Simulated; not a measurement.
**CH4S (methanethiol): CAM-B3LYP/cc-pVTZ**

Aim: the vertical ionisation energy of CH4S (methanethiol) at CAM-B3LYP/cc-pVTZ, from 2 runs. 

The calculation is run with an electronic-structure code.

44 further runs of the same task are left out: 44 set aside as unsound or not needed.

**The experiment to reproduce.**

From NIST CCCBDB, for the gas: vertical ionisation energy 9.44 eV.

The runs below are set against these values where they give the same quantity.

## 1. Starting point

The species is CH4S (6 atoms), meant as a singlet with charge 0. As SMILES, `CS`. Geometry: relaxed at PBE0-D4/def2-TZVP.

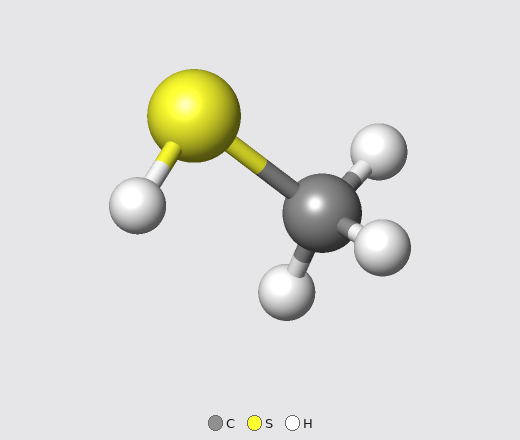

The structure, seen from a chosen angle (carbon grey, sulfur yellow, hydrogen white).

## 2. A single-point energy at CAM-B3LYP/cc-pVTZ

Contents of run.yaml:

```yaml
crystal:
  periodic: [false, false, false]
  atoms:
    - {symbol: C, position_ang: [-0.144730, -0.282510, -0.375110]}
    - {symbol: S, position_ang: [0.565000, 0.041950, 1.253720]}
    - {symbol: H, position_ang: [-1.183620, 0.040360, -0.430010]}
    - {symbol: H, position_ang: [-0.109440, -1.363350, -0.511920]}
    - {symbol: H, position_ang: [0.439040, 0.186520, -1.166170]}
    - {symbol: H, position_ang: [0.433740, 1.377050, 1.229490]}
basis:
  gaussian:
    orbitals: cc-pVTZ
accuracy: high
output: {orbitals: {seedname: orbitals}}
hamiltonian:
  xc: {name: CAM-B3LYP}
```

The run is started by

```console
dft run run.yaml --threads 1 --pin off --max-ram 3480MiB --events-out events.jsonl --progress --plain --runs-dir runs
```

The program printed:

```text
Warning: RAYON_NUM_THREADS=1 ignored (pool sized by the plan → 1); use --threads N
Functional definition: CAM-B3LYP
  name "CAM-B3LYP"
  parameter alpha = 0.19
  parameter beta = 0.46
  parameter omega = 0.33/bohr
  parameter ac = 0.81
  exchange = (1 - alpha - beta)*b88_x + beta*b88_x_sr(omega) + alpha*exact_x + beta*exact_x_lr(omega)
  correlation = (1 - ac)*vwn5_c + ac*lyp_c
2103 factors; integrals over basis functions are off by at most 3.6e-9 eV
345 factors; integrals over basis functions are off by at most 1.8e-9 eV
mean field evaluation 1: about -11935.8453 eV, gradient 3.2e1 eV
mean field evaluation 2: about -11936.1415 eV, gradient 2.9e1 eV
mean field evaluation 4: about -11938.0936 eV, gradient 5.6e-1 eV
mean field evaluation 8: about -11938.0915 eV, gradient 3.7e-2 eV
mean field evaluation 16: about -11938.0915 eV, gradient 2.2e-6 eV
mean field -11938.09149709 eV, -438.7167705889 hartree, gradient 6.1e-9 eV, S^2 0.000000; 0 other end points of the search recorded, 0 dependent functions left out
reference -11938.09151314 eV, -438.7167711789 hartree; 13, 13 occupied and 107, 107 virtual orbitals, 2103 factors
Total energy: -11938.09151314 eV, -438.7167711789 hartree
```

It took 6.6 s on 1 thread of Arm Neoverse V2, shared host; peak memory 0.37 GiB.

## 3. The doublet cation at the same level

Contents of molecule.yaml:

```yaml
basis:
  gaussian:
    orbitals: cc-pVTZ
crystal:
  periodic: [false, false, false]
  atoms:
    - {symbol: C, position_ang: [-0.144730, -0.282510, -0.375110]}
    - {symbol: S, position_ang: [0.565000, 0.041950, 1.253720]}
    - {symbol: H, position_ang: [-1.183620, 0.040360, -0.430010]}
    - {symbol: H, position_ang: [-0.109440, -1.363350, -0.511920]}
    - {symbol: H, position_ang: [0.439040, 0.186520, -1.166170]}
    - {symbol: H, position_ang: [0.433740, 1.377050, 1.229490]}
total_charge: 1
magnetization:
  spin_polarized: true
  initial_magnetization: 1
hamiltonian:
  xc: {name: CAM-B3LYP}
accuracy: high
output:
  orbitals: {seedname: orbitals}
```

The run is started by

```console
dft run molecule.yaml --threads 1 --pin off --max-ram 3480MiB --events-out events.jsonl --progress --plain --runs-dir runs
```

The program printed:

```text
Warning: RAYON_NUM_THREADS=1 ignored (pool sized by the plan → 1); use --threads N
[... 8 set-up lines as earlier in the session ...]
2103 factors; integrals over basis functions are off by at most 3.6e-9 eV
345 factors; integrals over basis functions are off by at most 1.8e-9 eV
mean field evaluation 1: about -11922.2232 eV, gradient 3.9e1 eV
mean field evaluation 2: about -11921.8819 eV, gradient 3.6e1 eV
mean field evaluation 4: about -11928.6186 eV, gradient 9.8e-1 eV
mean field evaluation 8: about -11928.6784 eV, gradient 9.3e-2 eV
mean field evaluation 16: about -11928.6786 eV, gradient 1.7e-4 eV
mean field -11928.67858336 eV, -438.3708523897 hartree, gradient 3.6e-8 eV, S^2 0.754849; 0 other end points of the search recorded, 0 dependent functions left out
reference -11928.67859962 eV, -438.3708529873 hartree; 13, 12 occupied and 107, 108 virtual orbitals, 2103 factors
Total energy: -11928.67859962 eV, -438.3708529873 hartree
```

Wall time 13 s (1 thread of Arm Neoverse V2, shared host); peak memory 0.47 GiB.

## 4. Results

At CAM-B3LYP/cc-pVTZ:

```
                                          quantity          value
                        singlet CH4S: total energy  -438.71677 Eh
                         singlet CH4S: HOMO energy       -8.15 eV
                         singlet CH4S: LUMO energy        1.45 eV
                       singlet CH4S: HOMO–LUMO gap        9.60 eV
                      doublet cation: total energy  -438.37085 Eh
doublet cation: HOMO energy (highest over α and β)      -17.55 eV
 doublet cation: LUMO energy (lowest over α and β)      -10.69 eV
                              doublet cation: ⟨S²⟩          0.755
vertical ionisation energy (to the doublet cation)       9.413 eV
```

In words: Removing an electron at fixed nuclei costs 9.41 eV (908 kJ/mol). The negative HOMO energy of the first species, 8.15 eV, lies 1.27 eV below that difference. The measured vertical value is 9.44 eV (NIST CCCBDB): this level is 0.03 eV (0.3 %) too low.
